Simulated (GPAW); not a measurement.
# The band structure of GeS₂

GeS₂, tetragonal, space group P4₂/nmc (No. 137); a = 3.487 Å and c = 11.380 Å. The bands below were taken from an LDA calculation by GPAW (a plane-wave cutoff of 450 eV). Dots are the computed points. Zero is the top of the valence band.

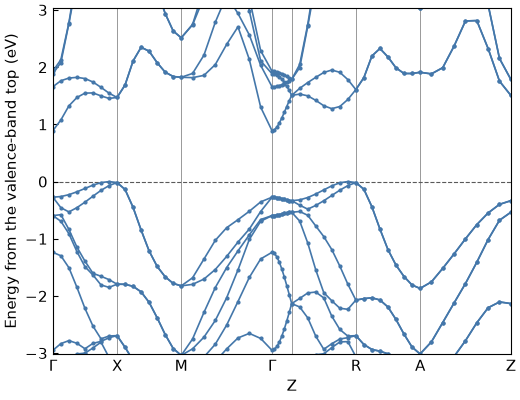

Along this path the valence-band top lies between R and Z (about 12 % of the way from R) and the conduction-band bottom at Γ. The gap between them is 0.89 eV and indirect; the smallest vertical gap is 1.16 eV, at Γ. Gaps from LDA tend to fall short of measured ones, often by a third or more. Spin–orbit coupling isn't included. The structure is taken as given: this run doesn't tell whether it is the form that the compound takes at room conditions.

| point | highest filled (eV) | lowest empty (eV) | difference (eV) |
| --- | --- | --- | --- |
| Γ | −0.27 | 0.89 | 1.16 |
| X | −0.02 | 1.47 | 1.49 |
| M | −1.82 | 1.82 | 3.65 |
| Z | −0.33 | 1.51 | 1.84 |
| R | −0.02 | 1.61 | 1.63 |
| A | −1.87 | 1.91 | 3.78 |

Measured cost of this study's runs, whether or not they are used above (GPAW, LDA, GeS2, 6 atoms, cutoff 450 eV), all on 4 MPI ranks of Arm Neoverse V2, shared host:

| run | k-mesh | wall time |
| --- | --- | --- |
| SCF | 8×8×2 | 11 s |
| bands | – | 18 s |

Each time is that of one step. Some steps read the files of earlier runs, which need not all be listed here.
